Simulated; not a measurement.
# Run report: MgSiH₂ClO (charge +1), single-point calculation

MgSiH₂ClO, charge +1, computed with RKS PBE0-D4/def2-TZVPP.

The geometry is a minimum found at another level. The geometry comes from this level: PBE0-D4/def2-TZVP.

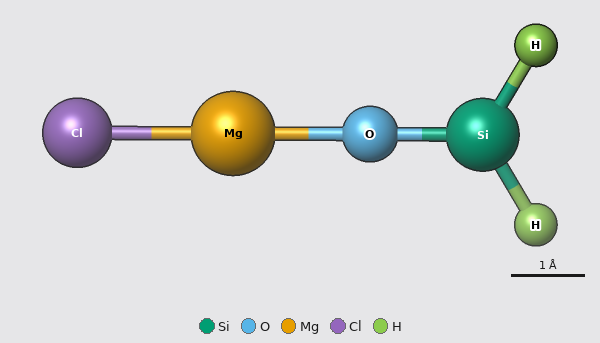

Fig. 1: The structure as given in the input (ball-and-stick view, seen at a tilt). Sticks mark near contacts. Bond lengths as drawn: Cl–Mg 2.13 Å, H–Si 1.47 Å, Mg–O 1.88 Å and O–Si 1.54 Å.

## Summary

- outcome: converged
- total energy: −27909.7879 eV
- mean-field energy: −27909.6995 eV
- dispersion energy: −0.0884 eV
- SCF solution under orbital rotations: stable
- HOMO: −12.23 eV
- LUMO: −7.98 eV
- hardware: 2 threads of Arm Neoverse V2, 95 GiB of memory available, shared host
- wall time: 3.5 s (CPU time 6.3 s)
- peak memory: 0.35 GiB

## Input
```yaml
crystal:
  periodic: [false, false, false]
  atoms:
    - {symbol: Si, position_ang: [-0.168306, 1.499873, -0.017302]}
    - {symbol: O, position_ang: [0.004050, -0.032285, 0.002285]}
    - {symbol: Mg, position_ang: [0.213865, -1.898984, 0.023510]}
    - {symbol: Cl, position_ang: [0.450168, -4.018845, 0.044672]}
    - {symbol: H, position_ang: [0.302626, 2.272544, -1.177897]}
    - {symbol: H, position_ang: [-0.802392, 2.177697, 1.124732]}
basis:
  gaussian: {orbitals: def2-TZVPP}
total_charge: 1
hamiltonian: {xc: pbe0, dispersion: d4}
output: {orbitals: {seedname: orbitals}}
```

Run as:
```bash
dft run in.yaml --threads 2 --pin off --events-out ev --progress --plain --max-ram 4352MiB
```

## What the program printed
```
Functional definition: PBE0
  name "PBE0"
  cite "Adamo & Barone, J. Chem. Phys. 110, 6158 (1999) doi:10.1063/1.478522"
  cite "Perdew, Burke & Ernzerhof, Phys. Rev. Lett. 77, 3865 (1996) doi:10.1103/PhysRevLett.77.3865"
  parent pbe
  parameter a = 0.25
  parameter kappa = 0.804
  parameter beta = 0.06672455060314922
  exchange = (1 - a)*pbe_x(kappa = kappa, mu = beta*pi^2/3) + a*exact_x
  correlation = pbe_c(beta = beta)
1173 factors; their error is unknown
mean field evaluation 1: about -27894.8684 eV, gradient 9.3e1 eV
mean field evaluation 2: about -27830.8225 eV, gradient 1.8e2 eV
mean field evaluation 4: about -27909.1585 eV, gradient 1.5e1 eV
mean field evaluation 8: about -27909.6240 eV, gradient 1.3e-1 eV
mean field evaluation 16: about -27909.6995 eV, gradient 2.7e-5 eV
mean field -27909.69947735 eV, -1025.6625379188 hartree, gradient 2.7e-5 eV, S^2 0.000000; 0 other end points of the search recorded, 0 dependent functions left out
reference -27909.69951520 eV, -1025.6625393097 hartree; 26, 26 occupied and 149, 149 virtual orbitals, 1173 factors
Total energy: -27909.78792808 eV, -1025.6657884234 hartree
```

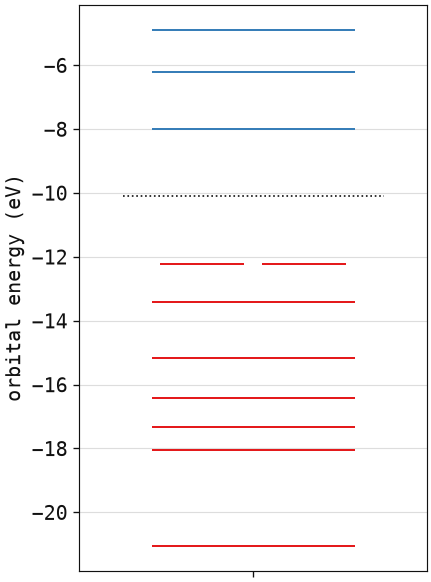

Fig. 2: Orbital energies near the frontier; the dotted line parts filled from empty levels, and levels within 0.02 eV of each other stand side by side. Highest filled −12.23 eV, lowest empty −7.98 eV, 4.25 eV apart.
